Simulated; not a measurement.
## Geometry relaxation, with input and output: GdHSe (part 1 of 3)

System: GdHSe (P1, 24 atoms in the cell).
Method: DFT PBEsol, scalar-relativistic, plane waves, PAW, spin-polarised.

The structure derives from a Materials Project entry. It belongs to a series of runs on one base structure; here: the perfect supercell shaken and relaxed. Figures and captions count atoms from 1; the log counts them from 0 in places.

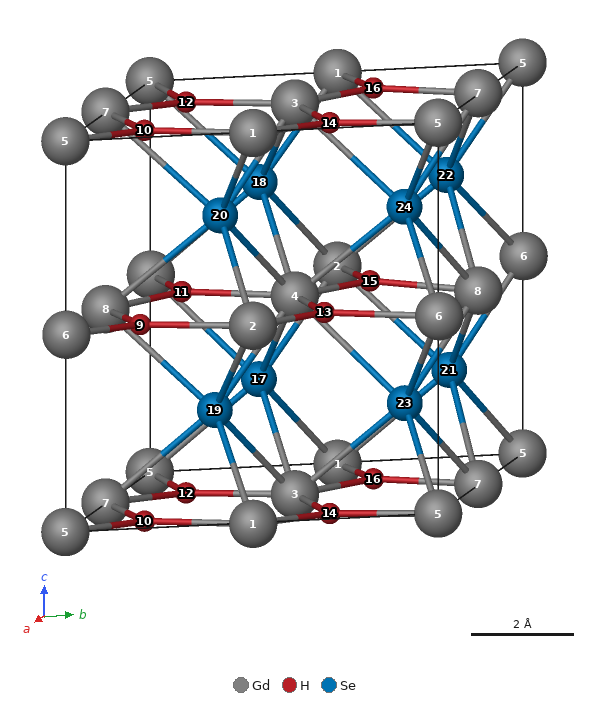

**Figure 1.** The input geometry (ball-and-stick view of the cell of the calculation, seen slightly off an axis; atoms are numbered from 1 in the order of the input). An atom can appear more than once, as a periodic image.

**The input**
```yaml
crystal:
  lattice:
    - [7.6662305723, 0.0, 0.0]
    - [-3.8331152861, -6.6391504269, 0.0]
    - [0.0, 0.0, -7.7611331982]
  atoms:
    - { symbol: Gd, position: [0.0097448859, 0.5052647882, -0.0014413201], spin: 7.44 }
    - { symbol: Gd, position: [-0.0014723779, 0.5020830727, 0.5038357717], spin: 7.44 }
    - { symbol: Gd, position: [0.5020533281, 0.5022409824, -0.0036826846], spin: 7.44 }
    - { symbol: Gd, position: [0.4900349184, 0.4993609459, 0.5032161522], spin: 7.44 }
    - { symbol: Gd, position: [1.0052739665, 1.0004163988, 0.0007965621], spin: 7.44 }
    - { symbol: Gd, position: [1.0050529323, 1.0031975596, 0.5055787342], spin: 7.44 }
    - { symbol: Gd, position: [0.507391447, 0.995301723, 0.0001348011], spin: 7.44 }
    - { symbol: Gd, position: [0.4966674379, 0.992947672, 0.4933171815], spin: 7.44 }
    - { symbol: H, position: [0.8292710481, 0.1612467207, 0.4971720106] }
    - { symbol: H, position: [0.8263757368, 0.1720257092, 0.9931907479] }
    - { symbol: H, position: [0.3325789698, 0.1602067398, 0.5050554646] }
    - { symbol: H, position: [0.3328071276, 0.1716924353, 0.9895326187] }
    - { symbol: H, position: [0.8293318698, 0.6551453395, 0.5046982172] }
    - { symbol: H, position: [0.8360942892, 0.6713212358, 0.990493696] }
    - { symbol: H, position: [0.3342238061, 0.6653384222, 0.5089762067] }
    - { symbol: H, position: [0.3407014931, 0.6761320731, 1.0029724162] }
    - { symbol: Se, position: [0.1777224876, 0.3322804921, 0.2491338117] }
    - { symbol: Se, position: [0.1670257, 0.3317165588, 0.7518727727] }
    - { symbol: Se, position: [0.6619351723, 0.3235316536, 0.2450335877] }
    - { symbol: Se, position: [0.6701674016, 0.3398591928, 0.7435512775] }
    - { symbol: Se, position: [0.1685687716, 0.8406715061, 0.2471507989] }
    - { symbol: Se, position: [0.1664590299, 0.8322753775, 0.7462668364] }
    - { symbol: Se, position: [0.6746926364, 0.83602315, 0.240146891] }
    - { symbol: Se, position: [0.6626510356, 0.8325768842, 0.7409853754] }
basis:
  ecutwfc: 420
  xc_grid: 2
kpoints:
  mp_grid: { grid: [2, 2, 2], shift: [0.0, 0.0, 0.0] }
hamiltonian:
  xc: pbesol
scf:
  occupations: { method: gaussian, width: 0.02 }
  lower_state_search: "off"
output:
  forces: true
  stress: false
  eigenvalues: true
  populations: true
magnetization:
  spin_polarized: true
relax:
  adjacent_minimum: "off"
  f_tol: 0.03
  max_steps: 25
```

Run on 8 threads of Arm Neoverse V2, 24 GiB of memory available, shared host.

Command:
```bash
dft run input.yaml --threads 8 --pin off --max-ram 14336MiB --backend cpu --events-out ev --progress --plain --runs-dir out
```

**What the program printed**
```
Gd: projections on atomic orbitals take those of the free atom [Kr 4d10] 4f7 5s2 5p6 5d1 6s2, of charge +0.00 (hamiltonian.pseudopotentials.projection_atoms); the dataset's partial waves leave at most 2.5e-4 of an orbital's norm unspanned inside its sphere
Engine: dft, aarch64-unknown-linux-gnu
Pseudopotentials: kind: paw
Pseudopotential: Gd, paw, valence charge 18, recommended cutoff 420 eV (normal), Gd.paw
Pseudopotential: H, paw, valence charge 1, recommended cutoff 420 eV (normal), H.paw
Pseudopotential: Se, paw, valence charge 16, recommended cutoff 420 eV (normal), Se.paw
Functional definition: PBEsol
  exchange = pbesol_x
  correlation = pbesol_c
Crystal: 24 atoms, lattice volume = 395.020 Å³
Basis set: ecut = 420 eV, 7699 PW (Γ), exchange–correlation on 108×108×108 points (8 copies of the dense FFT grid, shifted against one another)
Bands: 204, of which v1, the nominal top of the filled ones, is band 140 counted from 1 (139 counted from 0)
Symmetry: 1 space group operations
Space group: P1 (ITA 1), of the structure as read, at distance tolerance 7.3e-5 Å
Magnetic group: BNS 1.1 (UNI 1), of the structure as read, at distance tolerance 7.3e-5 Å
k-points: 8
Non-local potential: Gd, projectors of the file, l = 0: 3, l = 1: 2, l = 2: 2, l = 3: 3
Non-local potential: H, projectors of the file, l = 0: 2, l = 1: 1
Non-local potential: Se, projectors of the file, l = 0: 2, l = 1: 2, l = 2: 3, l = 3: 1
PAW form: soft (Blöchl's): semilocal exchange-correlation on the pseudo side does not see the compensation charge
PAW frozen core: Gd, regenerated for the run's functional, and the local potential with it (the file was generated under x = pbe(κ = 0.804, μ = 0.2195149727645171), c = pbe(β = 0.06672455060314922))
PAW frozen core: Se, regenerated for the run's functional, and the local potential with it (the file was generated under x = pbe(κ = 0.804, μ = 0.2195149727645171), c = pbe(β = 0.06672455060314922))
PAW one-centre angular grid: Gd, 590 points (default); XC on 64 Gauss nodes
PAW one-centre angular grid: H, 110 points (default); XC on 64 Gauss nodes
PAW one-centre angular grid: Se, 590 points (default); XC on 64 Gauss nodes
Initial density: superposition of atomic densities (chi_scale 0.1, normalization cell, long waves kept (reshape's long-wave potential 0.01 eV rms))
Starting moments: Σ|m| = 59.52 μB on 8 of 24 sites
Initial wavefunctions: pseudopotential atomic-orbital guess
Functional: x = pbesol(κ = 0.804, μ = 0.12345679012345678), c = pbesol(β = 0.046)
SCF iter   1: F=—  HF=-117385.396940 eV  |F-HF|=—  |Δ(HF+E_count)|=         —  Δρ=2.03e-1 (↑2.03e-1 ↓1.81e-1)  dr2=5.95e2  dr2_m=3.78e1  M=41.073 μB ∫|m|=41.241 μB  β_m=0.05  ethr=3.10e-3  ⟨swp⟩=5.6  Hψ=11362  notcnv=0  defer=16
Mixer restart at iter 1: flushing history
preconditioner: auto → Kerker (q_TF=auto, 2.576 Å⁻¹)  [metal: Δε(μ)=0.004 eV  Ē_g=11.022 eV  σ=0.020 eV  W_gap=0.12  n_scr=108 (ndim 8)  ℏωp=25.3 eV  f_vac=0.000  D(μ)=209.42/eV (n_scr^D=6174)]
spin=Collinear: Kerker preconditioning applied to the charge; magnetization (m = ρ↑ − ρ↓) channel mixes plain (no charge-response kernel on spin).
SCF iter   2: F=—  HF=-117373.617191 eV  |F-HF|=—  |Δ(HF+E_count)|=    1.18e1  Δρ=1.84e-1 (↑1.84e-1 ↓1.71e-1)  dr2=1.45e2  dr2_m=9.60e1  M=52.665 μB ∫|m|=53.311 μB  β_m=0.05  ethr=3.10e-3  ⟨swp⟩=3.0  Hψ=5730  notcnv=0  defer=515
Mixer restart at iter 2: flushing history
SCF iter   3: F=—  HF=-117372.521271 eV  |F-HF|=—  |Δ(HF+E_count)|=    1.10e0  Δρ=1.78e-1 (↑1.76e-1 ↓1.78e-1)  dr2=5.70e1  dr2_m=1.07e2  M=55.368 μB ∫|m|=56.046 μB  β_m=0.18  ethr=3.10e-3  ⟨swp⟩=2.7  Hψ=4673  notcnv=0  defer=498
Mixer restart at iter 3: flushing history
SCF iter   4: F=—  HF=-117371.320367 eV  |F-HF|=—  |Δ(HF+E_count)|=    1.20e0  Δρ=1.60e-1 (↑1.49e-1 ↓1.60e-1)  dr2=4.19e1  dr2_m=8.13e1  M=55.861 μB ∫|m|=56.563 μB  β_m=0.33  ethr=3.10e-3  ⟨swp⟩=1.7  Hψ=3217  notcnv=0  defer=498
Mixer restart at iter 4: flushing history
SCF iter   5: F=—  HF=-117367.795045 eV  |F-HF|=—  |Δ(HF+E_count)|=    3.53e0  Δρ=1.21e-1 (↑1.06e-1 ↓1.21e-1)  dr2=3.20e1  dr2_m=4.26e1  M=55.996 μB ∫|m|=56.628 μB  β_m=0.53  ethr=3.10e-3  ⟨swp⟩=2.1  Hψ=4436  notcnv=0  defer=492
Mixer restart at iter 5: flushing history
SCF iter   6: F=—  HF=-117362.557306 eV  |F-HF|=—  |Δ(HF+E_count)|=    5.24e0  Δρ=7.18e-2 (↑5.68e-2 ↓7.18e-2)  dr2=2.25e1  dr2_m=1.22e1  M=55.997 μB ∫|m|=56.485 μB  β_m=0.67  ethr=3.10e-3  ⟨swp⟩=2.5  Hψ=5595  notcnv=0  defer=496
Mixer restart at iter 6: flushing history
SCF iter   7: F=—  HF=-117361.881443 eV  |F-HF|=—  |Δ(HF+E_count)|=   6.76e-1  Δρ=3.84e-2 (↑2.81e-2 ↓3.84e-2)  dr2=1.50e1  dr2_m=2.04e0  M=56.000 μB ∫|m|=56.380 μB  β_m=0.30  ethr=3.10e-3  ⟨swp⟩=2.1  Hψ=3913  notcnv=0  defer=495
Mixer restart at iter 7: flushing history
spin-set hold released at iteration 7 (site moments contracting): the magnetisation degrees of freedom join the quasi-Newton model from the next iteration; the mixer history was flushed
SCF iter   8: F=—  HF=-117370.671821 eV  |F-HF|=—  |Δ(HF+E_count)|=    8.79e0  Δρ=2.98e-2 (↑2.16e-2 ↓2.98e-2)  dr2=8.28e0  dr2_m=1.29e0  M=56.000 μB ∫|m|=56.465 μB  β_m=0.65  ethr=3.10e-3  ⟨swp⟩=2.6  Hψ=4294  notcnv=0  defer=486
SCF iter   9: F=—  HF=-117378.503990 eV  |F-HF|=—  |Δ(HF+E_count)|=    7.83e0  Δρ=5.87e-3 (↑5.87e-3 ↓4.29e-3)  dr2=3.88e-1  dr2_m=6.65e-3  M=56.000 μB ∫|m|=56.708 μB  β_m=0.67  ethr=2.96e-3  ⟨swp⟩=4.5  Hψ=6628  notcnv=0  defer=465
SCF iter  10: F=—  HF=-117378.470024 eV  |F-HF|=—  |Δ(HF+E_count)|=   3.40e-2  Δρ=2.27e-3 (↑2.17e-3 ↓2.27e-3)  dr2=1.18e-1  dr2_m=2.13e-4  M=56.000 μB ∫|m|=56.646 μB  β_m=0.76  ethr=1.38e-4  ⟨swp⟩=3.2  Hψ=6290  notcnv=0  defer=466
SCF iter  11: F=—  HF=-117378.440287 eV  |F-HF|=—  |Δ(HF+E_count)|=   2.97e-2  Δρ=1.51e-3 (↑1.34e-3 ↓1.51e-3)  dr2=4.04e-2  dr2_m=1.08e-4  M=56.000 μB ∫|m|=56.677 μB  β_m=0.73  ethr=4.21e-5  ⟨swp⟩=3.1  Hψ=5288  notcnv=0  defer=466
SCF iter  12: F=—  HF=-117378.428430 eV  |F-HF|=—  |Δ(HF+E_count)|=   1.19e-2  Δρ=5.64e-4 (↑5.42e-4 ↓5.64e-4)  dr2=9.21e-3  dr2_m=8.21e-6  M=56.000 μB ∫|m|=56.641 μB  β_m=0.72  ethr=1.44e-5  ⟨swp⟩=2.8  Hψ=5433  notcnv=0  defer=466
SCF iter  13: F=—  HF=-117378.426650 eV  |F-HF|=—  |Δ(HF+E_count)|=   1.78e-3  Δρ=2.88e-4 (↑2.49e-4 ↓2.88e-4)  dr2=1.98e-3  dr2_m=3.82e-6  M=56.000 μB ∫|m|=56.639 μB  β_m=0.83  ethr=3.29e-6  ⟨swp⟩=2.0  Hψ=5720  notcnv=0  defer=466
SCF iter  14: F=—  HF=-117378.426110 eV  |F-HF|=—  |Δ(HF+E_count)|=   5.41e-4  Δρ=7.90e-5 (↑6.20e-5 ↓7.90e-5)  dr2=1.46e-4  dr2_m=2.57e-6  M=56.000 μB ∫|m|=56.641 μB  β_m=0.92  ethr=7.06e-7  ⟨swp⟩=2.2  Hψ=4529  notcnv=0  defer=466
SCF iter  15: F=—  HF=-117378.426152 eV  |F-HF|=—  |Δ(HF+E_count)|=   4.22e-5  Δρ=3.87e-5 (↑3.87e-5 ↓3.77e-5)  dr2=4.83e-5  dr2_m=6.45e-8  M=56.000 μB ∫|m|=56.644 μB  β_m=0.96  ethr=5.20e-8  ⟨swp⟩=2.0  Hψ=4850  notcnv=0  defer=466
SCF iter  16: F=—  HF=-117378.426148 eV  |F-HF|=—  |Δ(HF+E_count)|=   3.78e-6  Δρ=3.44e-5 (↑3.44e-5 ↓3.36e-5)  dr2=2.67e-5  dr2_m=8.69e-8  M=56.000 μB ∫|m|=56.644 μB  β_m=0.74  ethr=8.04e-9  ⟨swp⟩=12.6  Hψ=18808  notcnv=0
SCF iter  17: F=-117378.426131 eV  HF=-117378.426135 eV  |F-HF|=4.02e-6  |Δ(HF+E_count)|=   1.31e-5  Δρ=1.04e-5 (↑1.04e-5 ↓1.04e-5)  dr2=5.58e-6  dr2_m=3.04e-8  M=56.000 μB ∫|m|=56.645 μB  ethr=8.04e-9  ⟨swp⟩=6.0  Hψ=12972  notcnv=0
SCF 1 converged in 17 iterations: F = -117378.426131 eV  dr2 = 5.58e-6
  greatest PAW one-centre occupation: 1.000 electrons in one spin orbital (limit 2), on the Se atom at site 17 (counted from 0), in its partial waves of l = 2
relax step   1: F+E_penalty+E_count = -117378.42613100 eV  Δ(F+E_penalty+E_count) = +0.000e0 eV  max|allowed force component| = 1.056e0 eV/Å  Δτ_max = 0.0000 Å  (17 SCF iters, dr2 threshold 2.25e-5 eV, accepted)
Initial density: handed on by an earlier stage of this run
Starting moments: Σ|m| = 59.52 μB on 8 of 24 sites; this step starts from the density that it was given
Initial wavefunctions: those handed on with the density
iter 1 solved again at ethr=5.63e-4 eV; its pass at ethr=3.10e-3 eV (dr2=1.58e0 eV) is discarded
SCF iter   1: F=—  HF=-117371.369612 eV  |F-HF|=—  |Δ(HF+E_count)|=         —  Δρ=8.13e-2 (↑7.00e-2 ↓8.13e-2)  dr2=1.57e0  dr2_m=2.05e1  M=56.000 μB ∫|m|=56.707 μB  β_m=0.30  ethr=5.63e-4  ⟨swp⟩=1.0  Hψ=14297  notcnv=0  defer=445
preconditioner: auto → Resta (q_TF=auto, 2.576 Å⁻¹)  ε∞=5.6  [insulator: Δε(μ)=0.341 eV  Ē_g=11.774 eV  σ=0.020 eV  W_gap=1.00  n_scr=108 (ndim 8)  ℏωp=25.3 eV  f_vac=0.001  D(μ)=0.00/eV (n_scr^D=0)  ε∞_Penn≈5.6]
spin=Collinear: Resta preconditioning applied to the charge; magnetization (m = ρ↑ − ρ↓) channel mixes plain (no charge-response kernel on spin).
SCF iter   2: F=—  HF=-117374.695085 eV  |F-HF|=—  |Δ(HF+E_count)|=    3.33e0  Δρ=5.87e-2 (↑5.07e-2 ↓5.87e-2)  dr2=6.85e-1  dr2_m=1.07e1  M=56.000 μB ∫|m|=56.681 μB  β_m=0.65  ethr=5.62e-4  ⟨swp⟩=2.4  Hψ=4944  notcnv=0  defer=445
SCF iter   3: F=—  HF=-117378.400485 eV  |F-HF|=—  |Δ(HF+E_count)|=    3.71e0  Δρ=2.05e-3 (↑2.05e-3 ↓1.92e-3)  dr2=4.96e-2  dr2_m=3.58e-3  M=56.000 μB ∫|m|=56.661 μB  β_m=0.62  ethr=2.45e-4  ⟨swp⟩=3.9  Hψ=5961  notcnv=0  defer=455
SCF iter   4: F=—  HF=-117378.378075 eV  |F-HF|=—  |Δ(HF+E_count)|=   2.24e-2  Δρ=9.14e-4 (↑8.57e-4 ↓9.14e-4)  dr2=1.00e-2  dr2_m=7.94e-4  M=56.000 μB ∫|m|=56.639 μB  β_m=0.61  ethr=1.77e-5  ⟨swp⟩=3.3  Hψ=6475  notcnv=0  defer=470
SCF iter   5: F=—  HF=-117378.374420 eV  |F-HF|=—  |Δ(HF+E_count)|=   3.65e-3  Δρ=3.24e-4 (↑2.79e-4 ↓3.24e-4)  dr2=8.18e-4  dr2_m=1.31e-4  M=56.000 μB ∫|m|=56.643 μB  β_m=0.76  ethr=3.57e-6  ⟨swp⟩=2.5  Hψ=5199  notcnv=0  defer=470
SCF iter   6: F=—  HF=-117378.374238 eV  |F-HF|=—  |Δ(HF+E_count)|=   1.82e-4  Δρ=1.08e-4 (↑9.77e-5 ↓1.08e-4)  dr2=1.55e-4  dr2_m=6.95e-6  M=56.000 μB ∫|m|=56.647 μB  β_m=0.64  ethr=2.92e-7  ⟨swp⟩=2.0  Hψ=5495  notcnv=0  defer=470
SCF iter   7: F=-117378.374154 eV  HF=-117378.374161 eV  |F-HF|=7.58e-6  |Δ(HF+E_count)|=   7.66e-5  Δρ=3.65e-5 (↑2.63e-5 ↓3.65e-5)  dr2=1.37e-5  dr2_m=4.75e-7  M=56.000 μB ∫|m|=56.645 μB  ethr=2.49e-8  ⟨swp⟩=10.3  Hψ=18073  notcnv=0
SCF 2 converged in 7 iterations: F = -117378.374154 eV  dr2 = 1.37e-5
  greatest PAW one-centre occupation: 1.000 electrons in one spin orbital (limit 2), on the Se atom at site 18 (counted from 0), in its partial waves of l = 2
relax step   2: F+E_penalty+E_count = -117378.37415390 eV  Δ(F+E_penalty+E_count) = +5.198e-2 eV  max|allowed force component| = 1.522e0 eV/Å  Δτ_max = 0.1949 Å  (7 SCF iters, dr2 threshold 6.96e-5 eV, rejected (line search))
SCF iter   1: F=—  HF=-117376.439667 eV  |F-HF|=—  |Δ(HF+E_count)|=         —  Δρ=4.84e-2 (↑4.16e-2 ↓4.84e-2)  dr2=4.85e-1  dr2_m=7.29e0  M=56.000 μB ∫|m|=56.660 μB  β_m=0.30  ethr=1.44e-3  ⟨swp⟩=4.2  Hψ=7567  notcnv=0  defer=438
preconditioner: auto → Resta (q_TF=auto, 2.576 Å⁻¹)  ε∞=5.6  [insulator: Δε(μ)=0.410 eV  Ē_g=11.778 eV  σ=0.020 eV  W_gap=1.00  n_scr=108 (ndim 8)  ℏωp=25.3 eV  f_vac=0.000  D(μ)=0.00/eV (n_scr^D=0)  ε∞_Penn≈5.6]
spin=Collinear: Resta preconditioning applied to the charge; magnetization (m = ρ↑ − ρ↓) channel mixes plain (no charge-response kernel on spin).
SCF iter   2: F=—  HF=-117377.531766 eV  |F-HF|=—  |Δ(HF+E_count)|=    1.09e0  Δρ=3.49e-2 (↑3.01e-2 ↓3.49e-2)  dr2=2.14e-1  dr2_m=3.80e0  M=56.000 μB ∫|m|=56.654 μB  β_m=0.65  ethr=1.73e-4  ⟨swp⟩=2.0  Hψ=5924  notcnv=0  defer=460
SCF iter   3: F=—  HF=-117378.791446 eV  |F-HF|=—  |Δ(HF+E_count)|=    1.26e0  Δρ=8.45e-4 (↑8.45e-4 ↓7.82e-4)  dr2=5.12e-3  dr2_m=1.05e-3  M=56.000 μB ∫|m|=56.651 μB  β_m=0.69  ethr=7.66e-5  ⟨swp⟩=3.2  Hψ=5478  notcnv=0  defer=460
SCF iter   4: F=—  HF=-117378.790498 eV  |F-HF|=—  |Δ(HF+E_count)|=   9.48e-4  Δρ=5.34e-4 (↑4.97e-4 ↓5.34e-4)  dr2=4.12e-3  dr2_m=1.41e-4  M=56.000 μB ∫|m|=56.637 μB  β_m=0.61  ethr=1.83e-6  ⟨swp⟩=3.3  Hψ=6419  notcnv=0  defer=462
SCF iter   5: F=—  HF=-117378.788555 eV  |F-HF|=—  |Δ(HF+E_count)|=   1.94e-3  Δρ=1.47e-4 (↑9.91e-5 ↓1.47e-4)  dr2=1.28e-4  dr2_m=2.59e-5  M=56.000 μB ∫|m|=56.644 μB  β_m=0.70  ethr=1.47e-6  ⟨swp⟩=2.5  Hψ=5329  notcnv=0  defer=462
SCF iter   6: F=—  HF=-117378.788539 eV  |F-HF|=—  |Δ(HF+E_count)|=   1.60e-5  Δρ=3.78e-5 (↑2.95e-5 ↓3.78e-5)  dr2=1.45e-5  dr2_m=1.09e-6  M=56.000 μB ∫|m|=56.644 μB  β_m=0.70  ethr=4.58e-8  ⟨swp⟩=2.0  Hψ=5214  notcnv=0  defer=464
SCF iter   7: F=—  HF=-117378.788585 eV  |F-HF|=—  |Δ(HF+E_count)|=   4.64e-5  Δρ=1.95e-5 (↑1.61e-5 ↓1.95e-5)  dr2=5.10e-6  dr2_m=1.11e-7  M=56.000 μB ∫|m|=56.643 μB  β_m=0.63  ethr=5.18e-9  ⟨swp⟩=2.0  Hψ=5398  notcnv=0  defer=464
SCF iter   8: F=—  HF=-117378.788583 eV  |F-HF|=—  |Δ(HF+E_count)|=   1.53e-6  Δρ=7.94e-6 (↑5.38e-6 ↓7.94e-6)  dr2=7.93e-7  dr2_m=2.28e-8  M=56.000 μB ∫|m|=56.643 μB  β_m=0.67  ethr=1.82e-9  ⟨swp⟩=2.0  Hψ=4313  notcnv=0  defer=464
SCF iter   9: F=—  HF=-117378.788583 eV  |F-HF|=—  |Δ(HF+E_count)|=   1.37e-7  Δρ=3.18e-6 (↑2.54e-6 ↓3.18e-6)  dr2=1.76e-7  dr2_m=2.54e-9  M=56.000 μB ∫|m|=56.643 μB  β_m=0.72  ethr=2.83e-10  ⟨swp⟩=2.1  Hψ=5025  notcnv=0  defer=464
SCF iter  10: F=-117378.788583 eV  HF=-117378.788583 eV  |F-HF|=5.50e-9  |Δ(HF+E_count)|=   1.25e-8  Δρ=6.96e-7 (↑6.69e-7 ↓6.96e-7)  dr2=1.01e-8  dr2_m=3.17e-11  M=56.000 μB ∫|m|=56.643 μB  ethr=3.57e-11  ⟨swp⟩=11.1  Hψ=14461  notcnv=0
SCF 3 converged in 10 iterations: F = -117378.788583 eV  dr2 = 1.01e-8
  greatest PAW one-centre occupation: 1.000 electrons in one spin orbital (limit 2), on the Se atom at site 23 (counted from 0), in its partial waves of l = 2
relax step   3: F+E_penalty+E_count = -117378.78858327 eV  Δ(F+E_penalty+E_count) = -3.625e-1 eV  max|allowed force component| = 9.751e-3 eV/Å  Δτ_max = 0.0941 Å  (10 SCF iters, accepted)
```

Run time: the PBEsol relaxation behind this (24 atoms in its input) took 65 s of wall time on 8 threads of Arm Neoverse V2. The machine was shared, and the program was a development build.
